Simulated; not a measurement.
# Ag: a frozen normal mode

Aim: for Ag, trace the energy along mode 5.

Computed with an electronic-structure code (DFT r2SCAN, scalar-relativistic, plane waves, PAW, unless a step's input says otherwise).

2 further runs of the same task are left out: 2 set aside as unsound or not needed. Runs told in other sessions of the task aren't counted.

### 1 The structure to begin with

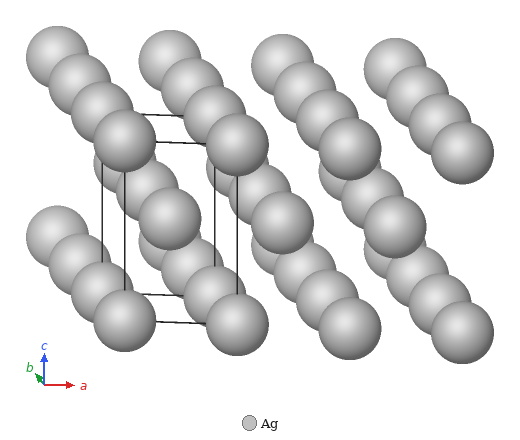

The starting structure, seen slightly off an axis (silver light grey). 3×3×1 cells are drawn. Atoms on the faces are drawn again on the opposite ones.

Structure file:

```xyz
2
Lattice="-1.6343 1.6343 1.6343 1.6343 -1.6343 1.6343 3.2685 3.2685 0.0000" Properties=species:S:1:pos:R:3 pbc="T T T"
Ag    0.0000    0.0000    0.0000
Ag    1.6343    1.6343    1.6343
```

It goes back to an entry of the Materials Project, which need not be the stable form.

It is built from the cell relaxed beforehand with the same method (17.46 Å³/atom).

### 2 The reference cell

The cell is repeated 2 times, 2 atoms in all. The reference gives a free energy of -15207.8275 eV, pressure -0.21 GPa, largest force 0.000 eV/Å and gap on the mesh none (metal). It was computed beforehand with the settings of the runs below.

### 3 Next: a frozen normal mode

Mode 5 of the phonon run on this cell, counted from the lowest, is frozen in: each atom moves by x times its row below, so x is the largest displacement.

```
atom     ux     uy      uz
 Ag1  0.000  0.000   1.000
 Ag2  0.000  0.000  -1.000
```

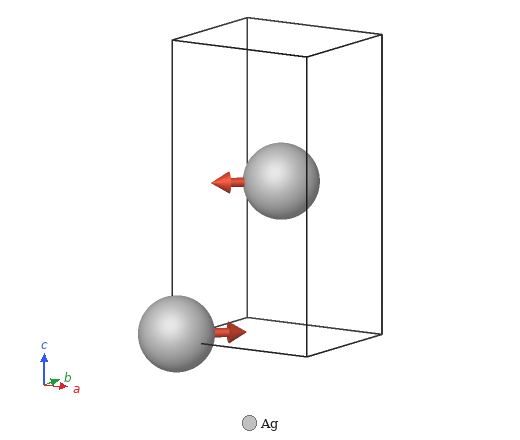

The mode's pattern as arrows, enlarged. Each atom of the cell is drawn once.

### 4 Point x = -0.120 Å

input.yaml

```yaml
crystal:
  lattice:
    - [-1.6342676484, 1.6342676484, 1.6342676484]
    - [1.6342676484, -1.6342676484, 1.6342676484]
    - [3.2685352969, 3.2685352969, 0.0]
  atoms:
    - { symbol: Ag, position: [-0.0367136926, -0.0367136926, 0.0] }
    - { symbol: Ag, position: [0.5367136926, 0.5367136926, 0.5] }
basis:
  ecutwfc: 500
kpoints:
  mp_grid: { grid: [22, 22, 14] }
hamiltonian:
  xc: r2scan
scf:
  occupations: { method: gaussian, width: 0.15 }
output:
  forces: true
  stress: true
  eigenvalues: true
  write_density: true
  write_potential: true
  elf: true
  volumetric_format: npy
```

Started as:

```sh
$ dft run input.yaml --threads 2 --pin off --max-ram 5120MiB --backend cpu --events-out ev --progress --plain --runs-dir out
```

The log of the run:

```text
Warning: RAYON_NUM_THREADS=2 ignored (pool sized by the plan → 2); use --threads N
Engine: dft, x86_64-unknown-linux-gnu
Pseudopotentials: kind: paw
Pseudopotential: Ag, paw, valence charge 19, recommended cutoff 500 eV (meta_gga), Ag.paw
Functional definition: r2SCAN
  parameter k0 = 0.174
  parameter k1 = 0.065
  parameter a1 = 4.9479
  exchange = r2scan_x(k0 = k0, k1 = k1, a1 = a1)
  correlation = r2scan_c
Crystal: 2 atoms, lattice volume = 34.919 Å³
Basis set: ecut = 500 eV, 873 PW (Γ), exchange–correlation on 96×96×144 points (64 copies of the dense FFT grid, shifted against one another)
Bands: 23, of which v1, the nominal top of the filled ones, is band 19 counted from 1 (18 counted from 0)
Symmetry: 8 space group operations
Space group: Cmcm (ITA 63), of the structure as read, at distance tolerance 3.3e-5 Å
k-points: 1064 of 6776
Non-local potential: Ag, projectors of the file, l = 0: 3, l = 1: 2, l = 2: 2, l = 3: 1
PAW form: soft (Blöchl's): semilocal exchange-correlation on the pseudo side does not see the compensation charge
PAW frozen core: Ag, regenerated for the run's functional (the file was generated under x = pbe(κ = 0.804, μ = 0.2195149727645171), c = pbe(β = 0.06672455060314922))
PAW one-centre angular grid: Ag, 590 points (default); XC on 160 Gauss nodes
Initial density: superposition of atomic densities (neutral atoms: chi_scale 0, normalization atom), corrected by the library's trained network
Initial wavefunctions: pseudopotential atomic-orbital guess
Functional: x = r2scan, c = r2scan; τ floored in thin density (d = 2e-4 eV/Å³)
SCF iter   1: F=—  HF=-15207.769990 eV  |F-HF|=—  |Δ(HF+E_count)|=         —  Δρ=1.07e-2  dr2=3.76e-2  dr2_τ=1.32e-3  ethr=1.77e-3  ⟨swp⟩=4.4  Hψ=88807  notcnv=0
preconditioner: auto → Kerker (q_TF=auto, 2.767 Å⁻¹)  [metal: Δε(μ)=0.006 eV  Ē_g=11.746 eV  σ=0.150 eV  W_gap=0.02  n_scr=18 (ndim 8)  ℏωp=29.5 eV  f_vac=0.000  D(μ)=0.57/eV (n_scr^D=2)]
SCF iter   2: F=—  HF=-15207.762856 eV  |F-HF|=—  |Δ(HF+E_count)|=   7.13e-3  Δρ=5.45e-3  dr2=7.39e-3  dr2_τ=8.75e-4  ethr=9.88e-5  ⟨swp⟩=1.1  Hψ=33950  notcnv=0
SCF iter   3: F=—  HF=-15207.763127 eV  |F-HF|=—  |Δ(HF+E_count)|=   2.72e-4  Δρ=1.84e-3  dr2=1.08e-3  dr2_τ=3.80e-5  ethr=1.94e-5  ⟨swp⟩=1.0  Hψ=24565  notcnv=0
SCF iter   4: F=—  HF=-15207.763237 eV  |F-HF|=—  |Δ(HF+E_count)|=   1.10e-4  Δρ=4.63e-4  dr2=3.27e-5  dr2_τ=4.95e-6  ethr=2.83e-6  ⟨swp⟩=2.0  Hψ=34676  notcnv=0
SCF iter   5: F=—  HF=-15207.763294 eV  |F-HF|=—  |Δ(HF+E_count)|=   5.70e-5  Δρ=8.43e-5  dr2=1.74e-6  dr2_τ=1.68e-7  ethr=8.60e-8  ⟨swp⟩=2.1  Hψ=43288  notcnv=0
SCF iter   6: F=-15207.763299 eV  HF=-15207.763299 eV  |F-HF|=5.51e-8  |Δ(HF+E_count)|=   5.18e-6  Δρ=1.79e-5  dr2=7.12e-8  dr2_τ=2.26e-9  ethr=2.63e-10  ⟨swp⟩=7.2  Hψ=167093  notcnv=0
SCF 1 converged in 6 iterations: F = -15207.763299 eV  dr2 = 7.12e-8
SCF converged after 6 iterations
Free energy (F): -15207.763299 eV
Harris-Foulkes:  -15207.763299 eV  (|F-HF|=5.51e-8)
Internal energy: -15207.756839 eV  (E = F + TS)
E sigma→0 (E₀):  -15207.760069 eV
Entropy (-TS):   -0.006461 eV (-3.230 meV/atom)
Fermi energy:    16.872704 eV
--- Per-component energies (eV) ---
  E_band       = -526.412046
  E_kinetic    = 1056.418308
  E_local      = -4482.483384  (includes V_loc(G=0)·N_el)
  E_nonlocal   = 162.672375
  E_hartree    = 2039.921497
  E_xc         = -356.850610
  E_vxc        = -525.740340  (∫ρ·V_xc dr)
  E_paw        = -7844.971037  (= ΣΔE_a)
  E_vpaw       = -854.960767  (= ΣTr[D̂ρ^β])
  E_aug_tail   = 0.000115  (compensation charges beyond the density's cutoff)
  E_vtau       = 37.855534  (kinetic-family band-sum trace: ∫τ·v_τ [+ j·A + Jᵃ·Aᵃ] dr)
  E_ewald      = -5781.445481
  E_core_change = -1.018621  (= ΣΔE_core)
  E_smearing   = -0.006461  (= −TS)
  E_closure    = 0.000000  (closes the sum)
  Σ components = -15207.763299   (vs F -15207.763299, Δ=0.00e0)
--- Forces (eV/Å), atoms counted from 1 ---
  atom   1  Ag     0.00000000     0.00000000     0.53596783
  atom   2  Ag     0.00000000     0.00000000    -0.53596783
  max |Σ_I F_I| component: 1.11e-16 eV/Å
--- Stress (GPa, compression-positive) ---
        1.286347       1.428585       0.000000
        1.428585       1.286347       0.000000
       -0.000000      -0.000000       0.155981
  P = ⅓ Tr σ = 0.9096 GPa (9.096 kbar)
--- Band table (eV; the first three rows and the last of 1064) ---
  k-point 0: bands = ["-77.7959", "-77.7746", "-40.5079", "-40.3810", "-40.3248", "-40.3238", "-40.3199", "-40.3191", "9.0730", "10.2713", "10.9062", "11.5458", "11.5972", "11.6862", "12.8817", "12.9075", "12.9673", "12.9925", "13.8362", "16.9260", "21.0080", "30.7284", "31.9743"]
  k-point 1: bands = ["-77.7956", "-77.7749", "-40.5058", "-40.3810", "-40.3247", "-40.3243", "-40.3215", "-40.3192", "9.1165", "10.2792", "10.9134", "11.5445", "11.5862", "11.7125", "12.8761", "12.8927", "12.9693", "12.9929", "13.8144", "16.6165", "21.3870", "30.7705", "32.0376"]
  k-point 2: bands = ["-77.7948", "-77.7757", "-40.4996", "-40.3812", "-40.3262", "-40.3257", "-40.3245", "-40.3194", "9.2451", "10.3026", "10.9349", "11.5410", "11.5543", "11.7888", "12.8526", "12.8600", "12.9746", "12.9940", "13.7490", "15.9082", "22.3042", "30.8966", "32.2228"]
  k-point 1063: bands = ["-77.7692", "-77.7692", "-40.4643", "-40.4643", "-40.4365", "-40.4365", "-40.3718", "-40.3718", "10.7057", "10.7057", "11.2234", "11.2234", "11.8108", "11.8108", "12.9709", "12.9709", "13.8184", "13.8184", "20.3391", "20.3391", "21.6643", "21.6643", "26.9158"]
```

It took 39 s on 2 threads of Oxide Virtual Turin-like (Zen 5), shared host; peak memory 1.1 GiB.

The maps below are laid out on this run's own conventional cell (a, b, c = 4.622, 3.269, 4.622 Å).

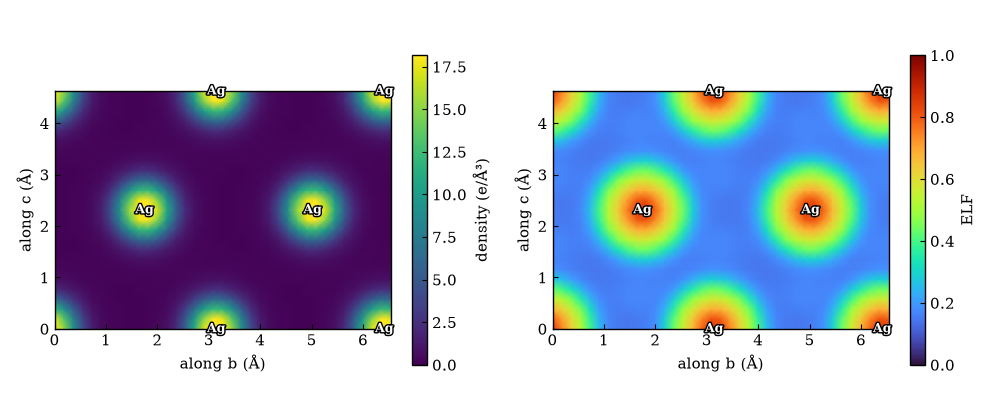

Density (left) and ELF (right) in a lattice plane of the grid's cell (edges 3.27 and 4.62 Å, at 0.000 of the third edge), which holds Ag. Only atoms in the plane are labelled; the density scale stops at 18.18 e/Å³. Both are smooth fields of the valence electrons: close to the nuclei they are not physical.

### 5 Point x = 0.090 Å

input.yaml: that of step 4 with these lines changed.

```diff
@@ -6,4 +6,4 @@
   atoms:
-    - { symbol: Ag, position: [-0.0367136926, -0.0367136926, 0.0] }
-    - { symbol: Ag, position: [0.5367136926, 0.5367136926, 0.5] }
+    - { symbol: Ag, position: [0.0275352694, 0.0275352694, 0.0] }
+    - { symbol: Ag, position: [0.4724647306, 0.4724647306, 0.5] }
 basis:
```

Started as:

```sh
$ dft run input.yaml --threads 2 --pin off --max-ram 5120MiB --backend cpu --events-out ev --progress --plain --runs-dir out
```

The log of the run, cut to the lines that bear on the results:

```text
[...]
SCF converged after 6 iterations
Free energy (F): -15207.791419 eV
[...]
E sigma→0 (E₀):  -15207.788089 eV
Entropy (-TS):   -0.006661 eV (-3.330 meV/atom)
Fermi energy:    16.873885 eV
[...]
--- Forces (eV/Å), atoms counted from 1 ---
  atom   1  Ag     0.00000000     0.00000000    -0.40156988
  atom   2  Ag     0.00000000     0.00000000     0.40156988
[...]
--- Stress (GPa, compression-positive) ---
        0.618587       0.733204       0.000000
        0.733204       0.618587       0.000000
        0.000000       0.000000       0.034047
  P = ⅓ Tr σ = 0.4237 GPa (4.237 kbar)
--- Band table (eV; the first three rows and the last of 1064) ---
  k-point 0: bands = ["-77.7919", "-77.7721", "-40.4953", "-40.3791", "-40.3216", "-40.3212", "-40.3195", "-40.3176", "9.0709", "10.2513", "10.8940", "11.5879", "11.6166", "11.6658", "12.8857", "12.9221", "12.9703", "13.0059", "13.8822", "16.9198", "20.9968", "30.6460", "31.8543"]
[...]
```

Run time: 38 s. Hardware: 2 threads of Oxide Virtual Turin-like (Zen 5), shared host; peak memory 1.1 GiB.

Axes a, b and c in the maps are those of this run's conventional cell (a, b, c = 4.622, 3.269, 4.622 Å).

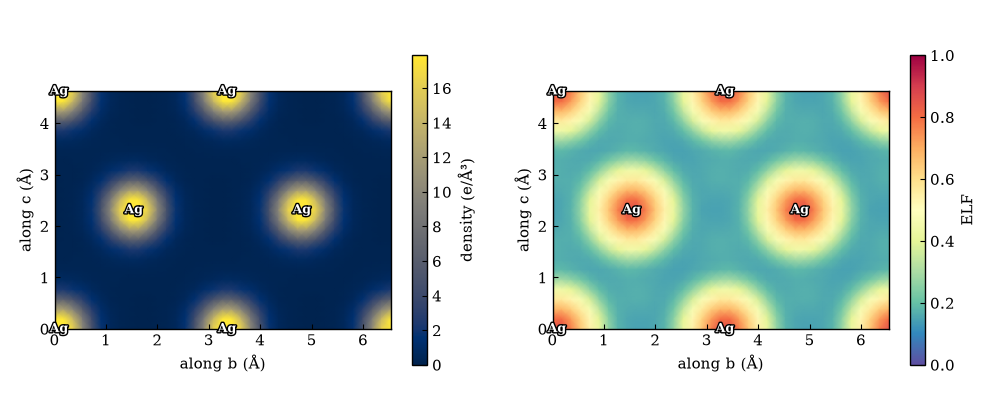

Density (left) and ELF (right) in a lattice plane of the grid's cell (edges 3.27 and 4.62 Å, at 0.000 of the third edge), which holds Ag. Only atoms in the plane are labelled; the density scale stops at 17.91 e/Å³. Both are smooth fields of the valence electrons: close to the nuclei they are not physical.

### 6 At x = -0.060 Å

input.yaml

```yaml
crystal:
  lattice:
    - [-1.6342676484, 1.6342676484, 1.6342676484]
    - [1.6342676484, -1.6342676484, 1.6342676484]
    - [3.2685352969, 3.2685352969, 0.0]
  atoms:
    - { symbol: Ag, position: [-0.0183568463, -0.0183568463, 0.0] }
    - { symbol: Ag, position: [0.5183568463, 0.5183568463, 0.5] }
basis:
  ecutwfc: 500
kpoints:
  mp_grid: { grid: [22, 22, 14] }
hamiltonian:
  xc: r2scan
scf:
  occupations: { method: gaussian, width: 0.15 }
output:
  forces: true
  stress: true
  eigenvalues: true
```

Started as:

```sh
$ dft run input.yaml --threads 2 --pin off --max-ram 5120MiB --backend cpu --events-out ev --progress --plain --runs-dir out
```

The log of the run, cut to the lines that bear on the results:

```text
[...]
SCF converged after 6 iterations
Free energy (F): -15207.811490 eV
[...]
E sigma→0 (E₀):  -15207.808100 eV
Entropy (-TS):   -0.006779 eV (-3.390 meV/atom)
Fermi energy:    16.875885 eV
[...]
--- Forces (eV/Å), atoms counted from 1 ---
  atom   1  Ag     0.00000000     0.00000000     0.26760886
  atom   2  Ag     0.00000000     0.00000000    -0.26760886
[...]
--- Stress (GPa, compression-positive) ---
        0.146619       0.242504      -0.000000
        0.242504       0.146619       0.000000
       -0.000000       0.000000      -0.070224
  P = ⅓ Tr σ = 0.0743 GPa (0.743 kbar)
--- Band table (eV; the first three rows and the last of 1064) ---
  k-point 0: bands = ["-77.7890", "-77.7704", "-40.4863", "-40.3777", "-40.3194", "-40.3194", "-40.3192", "-40.3166", "9.0693", "10.2371", "10.8851", "11.6177", "11.6306", "11.6517", "12.8886", "12.9329", "12.9544", "13.0339", "13.9149", "16.9152", "20.9889", "30.5868", "31.7682"]
[...]
```

Wall time 35 s (2 threads of Oxide Virtual Turin-like (Zen 5), shared host); peak memory 1.1 GiB.

### 7 At x = 0.030 Å

input.yaml: that of step 6 with these lines changed.

```diff
@@ -6,4 +6,4 @@
   atoms:
-    - { symbol: Ag, position: [-0.0183568463, -0.0183568463, 0.0] }
-    - { symbol: Ag, position: [0.5183568463, 0.5183568463, 0.5] }
+    - { symbol: Ag, position: [0.0091784231, 0.0091784231, 0.0] }
+    - { symbol: Ag, position: [0.4908215769, 0.4908215769, 0.5] }
 basis:
```

Started as:

```sh
$ dft run input.yaml --threads 2 --pin off --max-ram 5120MiB --backend cpu --events-out ev --progress --plain --runs-dir out
```

The log of the run, cut to the lines that bear on the results:

```text
Warning: RAYON_NUM_THREADS=2 ignored (pool sized by the plan → 2); use --threads N
[...]
[... 3 set-up lines as earlier in the session ...]
[...]
Crystal: 2 atoms, lattice volume = 34.919 Å³
Basis set: ecut = 500 eV, 873 PW (Γ), exchange–correlation on 96×96×144 points (64 copies of the dense FFT grid, shifted against one another)
Bands: 23, of which v1, the nominal top of the filled ones, is band 19 counted from 1 (18 counted from 0)
[... 2 set-up lines as earlier in the session ...]
k-points: 1064 of 6776
[...]
SCF iter   1: F=—  HF=-15207.830608 eV  |F-HF|=—  |Δ(HF+E_count)|=         —  Δρ=1.08e-2  dr2=3.86e-2  dr2_τ=1.22e-3  ethr=1.77e-3  ⟨swp⟩=4.4  Hψ=88408  notcnv=0
[...]
SCF iter   6: F=-15207.823531 eV  HF=-15207.823531 eV  |F-HF|=5.51e-8  |Δ(HF+E_count)|=   5.41e-6  Δρ=1.77e-5  dr2=6.75e-8  dr2_τ=2.20e-9  ethr=2.63e-10  ⟨swp⟩=4.3  Hψ=119211  notcnv=0
[...]
SCF converged after 6 iterations
Free energy (F): -15207.823531 eV
[...]
E sigma→0 (E₀):  -15207.820125 eV
Entropy (-TS):   -0.006812 eV (-3.406 meV/atom)
Fermi energy:    16.877613 eV
[...]
--- Forces (eV/Å), atoms counted from 1 ---
  atom   1  Ag     0.00000000     0.00000000    -0.13382736
  atom   2  Ag     0.00000000     0.00000000     0.13382736
[...]
--- Stress (GPa, compression-positive) ---
       -0.134664      -0.049076       0.000000
       -0.049076      -0.134664       0.000000
       -0.000000       0.000000      -0.140826
  P = ⅓ Tr σ = -0.1367 GPa (-1.367 kbar)
--- Band table (eV; the first three rows and the last of 1064) ---
  k-point 0: bands = ["-77.7873", "-77.7693", "-40.4809", "-40.3769", "-40.3190", "-40.3184", "-40.3180", "-40.3160", "9.0684", "10.2287", "10.8798", "11.6354", "11.6391", "11.6435", "12.8904", "12.9395", "12.9448", "13.0507", "13.9343", "16.9124", "20.9842", "30.5511", "31.7164"]
[...]
```

It took 32 s on 2 threads of Oxide Virtual Turin-like (Zen 5), shared host; peak memory 1.1 GiB.

[end of part 1 of 2]
